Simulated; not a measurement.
S: geometry relaxation

System: S (1 atom in the cell).
Method: DFT r2SCAN, scalar-relativistic, plane waves, PAW, no spin polarisation.

The structure derives from an entry of the Crystallography Open Database. Figures and captions count atoms from 1; the log counts them from 0 in places.

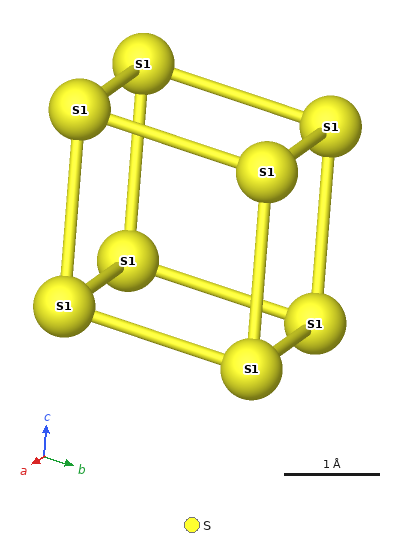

The input geometry (ball-and-stick view of the cell of the calculation, seen slightly off an axis; atoms are numbered from 1 in the order of the input). Near neighbours in the crystal (not all of them lie inside the picture): S has 6 S at 2.08 Å.

## The input
```yaml
crystal:
  lattice:
    - [1.6385, 0.9459884161, 0.8613333333]
    - [-1.6385, 0.9459884161, 0.8613333333]
    - [0.0, -1.8919768321, 0.8613333333]
  atoms:
    - { symbol: S, position: [0.0, 0.0, 0.0] }
basis:
  ecutwfc: 500
kpoints:
  mp_grid: { grid: [12, 12, 12] }
hamiltonian:
  xc: r2scan
scf:
  occupations: { method: gaussian, width: 0.1 }
output:
  forces: true
  stress: true
  eigenvalues: true
relax:
  adjacent_minimum: "off"
  f_tol: 0.05
  max_steps: 60
  cell: { stress_tol: 1.5, p_target: 150.0 }
```

Hardware: 1 thread of Arm Neoverse V1, 24 GiB of memory available, shared host.

Launch command:
```bash
dft run input.yaml --threads 1 --pin off --max-ram 2560MiB --backend cpu --events-out ev --progress --plain --runs-dir out
```

## What the program printed
```
Engine: dft, aarch64-unknown-linux-gnu
Pseudopotentials: kind: paw
Pseudopotential: S, paw, valence charge 6, recommended cutoff 500 eV (meta_gga), S.paw
Functional definition: r2SCAN
  parameter k0 = 0.174
  parameter k1 = 0.065
  parameter a1 = 4.9479
  exchange = r2scan_x(k0 = k0, k1 = k1, a1 = a1)
  correlation = r2scan_c
Crystal: 1 atoms, lattice volume = 8.010 Å³
Basis set: ecut = 500 eV, 207 PW (Γ), exchange–correlation on 64×64×64 points (64 copies of the dense FFT grid, shifted against one another)
Bands: 7, of which v1, the nominal top of the filled ones, is band 3 counted from 1 (2 counted from 0)
Symmetry: 12 space group operations
Space group: R-3m (ITA 166), of the structure as read, at distance tolerance 2.0e-5 Å
k-points: 189 of 1728
Non-local potential: S, projectors of the file, l = 0: 2, l = 1: 2, l = 2: 2
PAW form: soft (Blöchl's): semilocal exchange-correlation on the pseudo side does not see the compensation charge
PAW frozen core: S, regenerated for the run's functional (the file was generated under x = pbe(κ = 0.804, μ = 0.2195149727645171), c = pbe(β = 0.06672455060314922))
PAW one-centre angular grid: S, 302 points (default); XC on 160 Gauss nodes
Initial density: superposition of atomic densities (neutral atoms: chi_scale 0, normalization atom), corrected by the library's trained network
Initial wavefunctions: pseudopotential atomic-orbital guess
Functional: x = r2scan, c = r2scan; τ floored in thin density (d = 2e-4 eV/Å³)
SCF iter   1: F=—  HF=-901.600573 eV  |F-HF|=—  |Δ(HF+E_count)|=         —  Δρ=2.55e-2  dr2=1.62e-2  dr2_τ=7.83e-2  ethr=1.77e-3  ⟨swp⟩=5.7  Hψ=12215  notcnv=0
preconditioner: auto → none  [insulator: Δε(μ)=0.132 eV  Ē_g=22.568 eV  σ=0.100 eV  W_gap=0.65  n_scr=0 (ndim 8)  ℏωp=32.1 eV  f_vac=0.000  D(μ)=0.15/eV (n_scr^D=0)  ε∞_Penn≈3.0]
SCF iter   2: F=—  HF=-901.670424 eV  |F-HF|=—  |Δ(HF+E_count)|=   6.99e-2  Δρ=1.46e-2  dr2=4.97e-3  dr2_τ=7.95e-5  ethr=2.70e-4  ⟨swp⟩=2.4  Hψ=4062  notcnv=0  defer=39
SCF iter   3: F=—  HF=-901.674333 eV  |F-HF|=—  |Δ(HF+E_count)|=   3.91e-3  Δρ=6.90e-4  dr2=1.23e-5  dr2_τ=1.31e-5  ethr=8.28e-5  ⟨swp⟩=2.0  Hψ=1848  notcnv=0  defer=39
SCF iter   4: F=—  HF=-901.674395 eV  |F-HF|=—  |Δ(HF+E_count)|=   6.16e-5  Δρ=2.86e-4  dr2=2.32e-6  dr2_τ=1.74e-7  ethr=2.05e-7  ⟨swp⟩=2.0  Hψ=1863  notcnv=0  defer=39
SCF iter   5: F=—  HF=-901.674402 eV  |F-HF|=—  |Δ(HF+E_count)|=   7.61e-6  Δρ=6.33e-5  dr2=1.20e-7  dr2_τ=1.01e-8  ethr=3.87e-8  ⟨swp⟩=2.0  Hψ=1861  notcnv=0  defer=39
SCF iter   6: F=-901.674403 eV  HF=-901.674403 eV  |F-HF|=1.67e-9  |Δ(HF+E_count)|=   4.19e-7  Δρ=4.42e-6  dr2=6.29e-10  dr2_τ=5.08e-11  ethr=1.67e-9  ⟨swp⟩=5.7  Hψ=6933  notcnv=0
SCF 1 converged in 6 iterations: F = -901.674403 eV  dr2 = 6.29e-10
  greatest PAW one-centre occupation: 0.913 electrons in one spin orbital (limit 2), on the S atom at site 0 (counted from 0), in its partial waves of l = 0
relax step   1: F+E_penalty+E_count = -901.67440271 eV  Δ(F+E_penalty+E_count) = +0.000e0 eV  max|allowed force component| = 0.000e0 eV/Å  Δτ_max = 0.0000 Å  P = +218.769 GPa  Ω = 8.010 Å³  (6 SCF iters, dr2 threshold 1.00e-7 eV, accepted)
Crystal: 1 atoms, lattice volume = 8.704 Å³
Basis set: ecut = 500 eV, 213 PW (Γ), exchange–correlation on 64×64×64 points (64 copies of the dense FFT grid, shifted against one another)
Initial density: handed on by an earlier stage of this run
Initial wavefunctions: those handed on with the density
iter 1 solved again at ethr=3.22e-5 eV; its pass at ethr=3.10e-3 eV (dr2=1.93e-3 eV) is discarded
SCF iter   1: F=—  HF=-902.486405 eV  |F-HF|=—  |Δ(HF+E_count)|=         —  Δρ=6.64e-3  dr2=1.98e-3  dr2_τ=2.05e-2  ethr=3.22e-5  ⟨swp⟩=1.0  Hψ=13547  notcnv=0
preconditioner: auto → none  [metal: Δε(μ)=0.025 eV  Ē_g=21.473 eV  σ=0.100 eV  W_gap=0.14  n_scr=0 (ndim 8)  ℏωp=30.8 eV  f_vac=0.000  D(μ)=0.32/eV (n_scr^D=0)]
SCF iter   2: F=—  HF=-902.519849 eV  |F-HF|=—  |Δ(HF+E_count)|=   3.34e-2  Δρ=3.64e-3  dr2=5.24e-4  dr2_τ=1.53e-5  ethr=3.22e-5  ⟨swp⟩=2.0  Hψ=2646  notcnv=0
SCF iter   3: F=—  HF=-902.520041 eV  |F-HF|=—  |Δ(HF+E_count)|=   1.92e-4  Δρ=1.08e-3  dr2=3.93e-5  dr2_τ=1.69e-6  ethr=8.73e-6  ⟨swp⟩=1.7  Hψ=1563  notcnv=0
SCF iter   4: F=—  HF=-902.520080 eV  |F-HF|=—  |Δ(HF+E_count)|=   3.85e-5  Δρ=1.20e-4  dr2=4.73e-7  dr2_τ=8.90e-9  ethr=6.55e-7  ⟨swp⟩=2.6  Hψ=1895  notcnv=0
SCF iter   5: F=-902.520080 eV  HF=-902.520080 eV  |F-HF|=5.80e-9  |Δ(HF+E_count)|=   5.41e-7  Δρ=1.25e-5  dr2=7.67e-9  dr2_τ=3.63e-10  ethr=1.67e-9  ⟨swp⟩=5.1  Hψ=6660  notcnv=0
SCF 2 converged in 5 iterations: F = -902.520080 eV  dr2 = 7.67e-9
  greatest PAW one-centre occupation: 0.912 electrons in one spin orbital (limit 2), on the S atom at site 0 (counted from 0), in its partial waves of l = 0
relax step   2: F+E_penalty+E_count = -902.52008009 eV  Δ(F+E_penalty+E_count) = -8.457e-1 eV  max|allowed force component| = 0.000e0 eV/Å  Δτ_max = 0.0000 Å  P = +171.276 GPa  Ω = 8.704 Å³  energy of the carried Pulay correction = -2.454e-4 eV  (5 SCF iters, dr2 threshold 1.00e-7 eV, accepted)
Crystal: 1 atoms, lattice volume = 9.050 Å³
iter 1 solved again at ethr=5.41e-6 eV; its pass at ethr=3.10e-3 eV (dr2=3.25e-4 eV) is discarded
SCF iter   1: F=—  HF=-902.857842 eV  |F-HF|=—  |Δ(HF+E_count)|=         —  Δρ=2.83e-3  dr2=3.05e-4  dr2_τ=4.14e-3  ethr=5.41e-6  ⟨swp⟩=2.4  Hψ=13005  notcnv=0
preconditioner: auto → none  [metal: Δε(μ)=0.030 eV  Ē_g=21.066 eV  σ=0.100 eV  W_gap=0.17  n_scr=0 (ndim 8)  ℏωp=30.2 eV  f_vac=0.000  D(μ)=0.32/eV (n_scr^D=0)]
SCF iter   2: F=—  HF=-902.865864 eV  |F-HF|=—  |Δ(HF+E_count)|=   8.02e-3  Δρ=2.21e-3  dr2=2.07e-4  dr2_τ=4.63e-6  ethr=5.09e-6  ⟨swp⟩=2.0  Hψ=1900  notcnv=0
SCF iter   3: F=—  HF=-902.865999 eV  |F-HF|=—  |Δ(HF+E_count)|=   1.35e-4  Δρ=3.20e-4  dr2=4.56e-6  dr2_τ=8.11e-7  ethr=3.45e-6  ⟨swp⟩=2.2  Hψ=1901  notcnv=0
SCF iter   4: F=—  HF=-902.866000 eV  |F-HF|=—  |Δ(HF+E_count)|=   1.16e-6  Δρ=1.11e-4  dr2=8.66e-7  dr2_τ=2.29e-8  ethr=7.60e-8  ⟨swp⟩=2.4  Hψ=1898  notcnv=0
SCF iter   5: F=-902.866000 eV  HF=-902.866000 eV  |F-HF|=1.81e-8  |Δ(HF+E_count)|=   6.02e-8  Δρ=3.05e-5  dr2=5.29e-8  dr2_τ=1.89e-9  ethr=1.67e-9  ⟨swp⟩=2.7  Hψ=4663  notcnv=0
SCF 3 converged in 5 iterations: F = -902.866000 eV  dr2 = 5.29e-8
  greatest PAW one-centre occupation: 0.911 electrons in one spin orbital (limit 2), on the S atom at site 0 (counted from 0), in its partial waves of l = 0
relax step   3: F+E_penalty+E_count = -902.86600022 eV  Δ(F+E_penalty+E_count) = -3.459e-1 eV  max|allowed force component| = 0.000e0 eV/Å  Δτ_max = 0.0000 Å  P = +149.698 GPa  Ω = 9.050 Å³  energy of the carried Pulay correction = -3.536e-4 eV  (5 SCF iters, dr2 threshold 1.00e-7 eV, accepted)
Crystal: 1 atoms, lattice volume = 9.056 Å³
iter 1 solved again at ethr=6.75e-7 eV; its pass at ethr=3.10e-3 eV (dr2=4.05e-5 eV) is discarded
SCF iter   1: F=—  HF=-902.872686 eV  |F-HF|=—  |Δ(HF+E_count)|=         —  Δρ=8.34e-4  dr2=4.23e-5  dr2_τ=1.67e-5  ethr=6.75e-7  ⟨swp⟩=2.1  Hψ=12961  notcnv=0
preconditioner: auto → none  [metal: Δε(μ)=0.077 eV  Ē_g=21.087 eV  σ=0.100 eV  W_gap=0.41  n_scr=0 (ndim 8)  ℏωp=30.2 eV  f_vac=0.000  D(μ)=0.26/eV (n_scr^D=0)]
SCF iter   2: F=—  HF=-902.872692 eV  |F-HF|=—  |Δ(HF+E_count)|=   5.65e-6  Δρ=3.61e-4  dr2=6.31e-6  dr2_τ=1.34e-7  ethr=6.75e-7  ⟨swp⟩=2.0  Hψ=1775  notcnv=0
SCF iter   3: F=—  HF=-902.872695 eV  |F-HF|=—  |Δ(HF+E_count)|=   2.68e-6  Δρ=7.31e-5  dr2=2.00e-7  dr2_τ=6.54e-9  ethr=1.05e-7  ⟨swp⟩=2.0  Hψ=1895  notcnv=0
SCF iter   4: F=-902.872695 eV  HF=-902.872695 eV  |F-HF|=9.37e-10  |Δ(HF+E_count)|=   1.90e-7  Δρ=8.44e-6  dr2=4.78e-9  dr2_τ=2.62e-10  ethr=1.67e-9  ⟨swp⟩=5.0  Hψ=6663  notcnv=0
SCF 4 converged in 4 iterations: F = -902.872695 eV  dr2 = 4.78e-9
relax step   4: F+E_penalty+E_count = -902.87269477 eV  Δ(F+E_penalty+E_count) = -6.695e-3 eV  max|allowed force component| = 0.000e0 eV/Å  Δτ_max = 0.0000 Å  P = +149.955 GPa  Ω = 9.056 Å³  energy of the carried Pulay correction = -3.603e-4 eV  (4 SCF iters, dr2 threshold 1.00e-7 eV, accepted)
Initial wavefunctions: pseudopotential atomic-orbital guess (no wavefunctions were taken with the density)
iter 1 solved again at ethr=8.85e-8 eV; its pass at ethr=3.10e-3 eV (dr2=5.31e-6 eV) is discarded
SCF iter   1: F=—  HF=-902.873125 eV  |F-HF|=—  |Δ(HF+E_count)|=         —  Δρ=1.62e-4  dr2=1.79e-7  dr2_τ=9.25e-7  ethr=8.85e-8  ⟨swp⟩=3.0  Hψ=16110  notcnv=0
preconditioner: auto → none  [metal: Δε(μ)=0.075 eV  Ē_g=21.087 eV  σ=0.100 eV  W_gap=0.40  n_scr=0 (ndim 8)  ℏωp=30.2 eV  f_vac=0.000  D(μ)=0.27/eV (n_scr^D=0)]
SCF iter   2: F=—  HF=-902.873127 eV  |F-HF|=—  |Δ(HF+E_count)|=   1.89e-6  Δρ=8.28e-5  dr2=4.59e-8  dr2_τ=1.25e-7  ethr=2.98e-9  ⟨swp⟩=2.2  Hψ=1892  notcnv=0
SCF iter   3: F=-902.873127 eV  HF=-902.873127 eV  |F-HF|=4.51e-10  |Δ(HF+E_count)|=   4.24e-7  Δρ=1.84e-6  dr2=6.79e-11  dr2_τ=5.38e-11  ethr=1.50e-10  ⟨swp⟩=3.0  Hψ=5078  notcnv=0
SCF 5 converged in 3 iterations: F = -902.873127 eV  dr2 = 6.79e-11
relax step   5: F+E_penalty+E_count = -902.87312735 eV  Δ(F+E_penalty+E_count) = -4.326e-4 eV  max|allowed force component| = 0.000e0 eV/Å  Δτ_max = 0.0000 Å  P = +149.974 GPa  Ω = 9.056 Å³  stress off target by 8.93e-1 GPa  SCF on the basis re-selected at this cell (its energy is not comparable with the rows above)  (3 SCF iters)
```

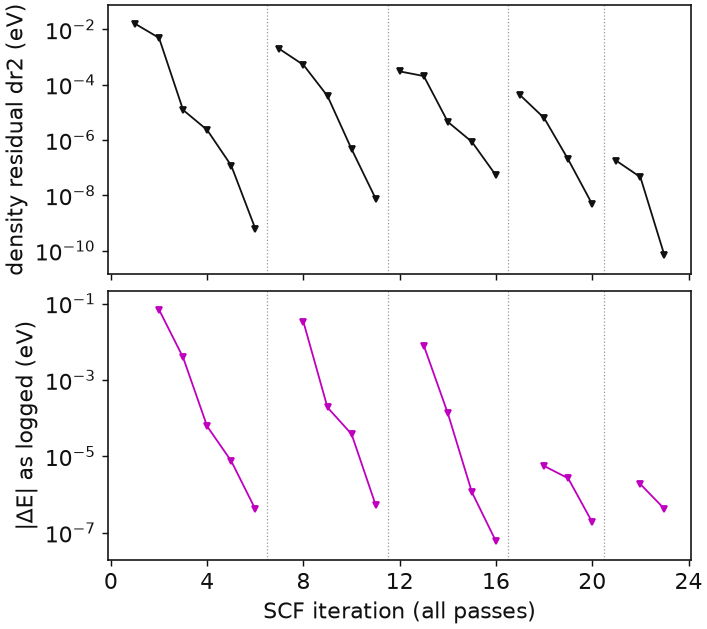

Convergence of the self-consistent field: density residual dr2 and size of the energy change against the SCF iteration. The dotted lines part the SCF passes of the relaxation: geometry steps, rejected trials and re-solves on a re-selected basis. The 5 passes take 3 to 6 iterations each, 23 in all.

```
basis re-selected at this cell: Δ(F+E_penalty+E_count) = -4.326e-4 eV, ΔP = +0.019 GPa vs the last step (what re-selecting the basis moved, of the pressure what is left beyond the Pulay correction that the steps carried, after the strain that the cell walked since its last selection, with what the two solves' SCF thresholds leave and, on support functions, any second-order correction that the steps lacked; it is no measure of the basis error at this ecutwfc). This SCF's stress stands 8.93e-1 GPa from its target on what of the cell is left free (relax.cell.stress_tol is 1.50e0 GPa) and its largest allowed force component is 0.00e0 eV/Å (relax.f_tol is 5.00e-2 eV/Å): within both
SCF converged after 3 iterations
Free energy (F): -902.873127 eV
Harris-Foulkes:  -902.873127 eV  (|F-HF|=4.51e-10)
Internal energy: -902.871799 eV  (E = F + TS)
E sigma→0 (E₀):  -902.872463 eV
Entropy (-TS):   -0.001328 eV (-1.328 meV/atom)
Fermi energy:    21.160340 eV
--- Per-component energies (eV) ---
  E_band       = 62.987053
  E_kinetic    = 122.837909
  E_local      = 2.763693  (includes V_loc(G=0)·N_el)
  E_nonlocal   = 29.367424
  E_hartree    = 5.612842
  E_xc         = -96.985154
  E_vxc        = -102.603381  (∫ρ·V_xc dr)
  E_paw        = -609.849072  (= ΣΔE_a)
  E_vpaw       = -5.580710  (= ΣTr[D̂ρ^β])
  E_aug_tail   = 0.000001  (compensation charges beyond the density's cutoff)
  E_vtau       = 4.976429  (kinetic-family band-sum trace: ∫τ·v_τ [+ j·A + Jᵃ·Aᵃ] dr)
  E_ewald      = -356.509675
  E_core_change = -0.109767  (= ΣΔE_core)
  E_smearing   = -0.001328  (= −TS)
  E_closure    = -0.000000  (closes the sum)
  Σ components = -902.873127   (vs F -902.873127, Δ=0.00e0)
--- Forces (eV/Å), atoms counted from 1 ---
  atom   1  S      0.00000000     0.00000000    -0.00000000
  max |Σ_I F_I| component: 2.05e-33 eV/Å
--- Stress (GPa, compression-positive) ---
      149.515130       0.000000       0.000000
        0.000000     149.515130       0.000000
        0.000000       0.000000     150.892825
  P = ⅓ Tr σ = 149.9744 GPa (1499.744 kbar)
--- Band table (eV; the first three rows and the last of 189) ---
  k-point 0: bands = ["-5.1038", "24.7877", "28.2789", "28.2789", "28.7268", "28.7268", "37.2961"]
  k-point 1: bands = ["-4.8540", "23.0902", "25.8546", "27.4861", "29.6476", "32.4387", "37.4768"]
  k-point 2: bands = ["-4.1076", "18.9895", "25.3570", "26.7897", "30.5378", "35.7569", "37.3533"]
  k-point 188: bands = ["12.8431", "12.8431", "15.3792", "17.1318", "21.0229", "21.0229", "36.8793"]
--- Relaxed structure (4 steps of the walk, 4 accepted, 1 SCFs on fresh bases) ---
  F+E_penalty+E_count = -902.87312735 eV   max|allowed force component| = 0.000e0 eV/Å   (the final SCF, on the basis selected at the relaxed cell)
  cell:  # Å, volume = 9.0559 Å³
    - [1.687639744444821, 0.9743592607680895, 0.9178723169372573]
    - [-1.687639744444821, 0.9743592607680895, 0.9178723169372573]
    - [5.472320875032287e-33, -1.9487185214828968, 0.9178723169938182]
  atoms:
    - { symbol: S, position: [0.0, 0.0, 0.0] }
```

## Trajectory as extended XYZ (Å, eV, eV/Å), 5 frames, from step=1 to step=5
```
1
Lattice="1.6385 0.9460 0.8613 -1.6385 0.9460 0.8613 0.0000 -1.8920 0.8613" Properties=species:S:1:pos:R:3:forces:R:3 step=1 energy=-901.67440 pressure_GPa=218.77
S     0.0000    0.0000    0.0000    0.0000   0.0000   0.0000
1
Lattice="1.6699 0.9641 0.9010 -1.6699 0.9641 0.9010 0.0000 -1.9283 0.9010" Properties=species:S:1:pos:R:3:forces:R:3 step=2 energy=-902.52008 pressure_GPa=171.28
S     0.0000    0.0000    0.0000    0.0000   0.0000   0.0000
1
Lattice="1.6914 0.9765 0.9132 -1.6914 0.9765 0.9132 0.0000 -1.9530 0.9132" Properties=species:S:1:pos:R:3:forces:R:3 step=3 energy=-902.86600 pressure_GPa=149.70
S     0.0000    0.0000    0.0000    0.0000   0.0000   0.0000
1
Lattice="1.6876 0.9744 0.9179 -1.6876 0.9744 0.9179 0.0000 -1.9487 0.9179" Properties=species:S:1:pos:R:3:forces:R:3 step=4 energy=-902.87270 pressure_GPa=149.96
S     0.0000    0.0000    0.0000    0.0000   0.0000   0.0000
1
Lattice="1.6876 0.9744 0.9179 -1.6876 0.9744 0.9179 0.0000 -1.9487 0.9179" Properties=species:S:1:pos:R:3:forces:R:3 step=5 energy=-902.87313 pressure_GPa=149.97
S     0.0000    0.0000    0.0000    0.0000   0.0000   0.0000
```

## Summary

| quantity | value |
| --- | --- |
| outcome | converged |
| space group (tolerance 0.01 Å) | R-3m (166) |
| electrons treated | 6 |
| free energy | −902.8731 eV |
| Fermi energy | 21.160 eV |
| gap on the k-point mesh | none (metallic) |
| pressure | 149.97 GPa |
| final volume | 9.06 Å³ |
| largest force (length of the vector) at the end | under 0.001 eV/Å |
| final cell | a = 2.154 Å, b = 2.154 Å, c = 2.154 Å, α = 103.16°, β = 103.16°, γ = 103.16° |
| wall time | 12 s |
| peak memory | 0.28 GiB |

## Notes

The cell was relaxed to the target pressure of the input; what is minimised is then the enthalpy E + pV.
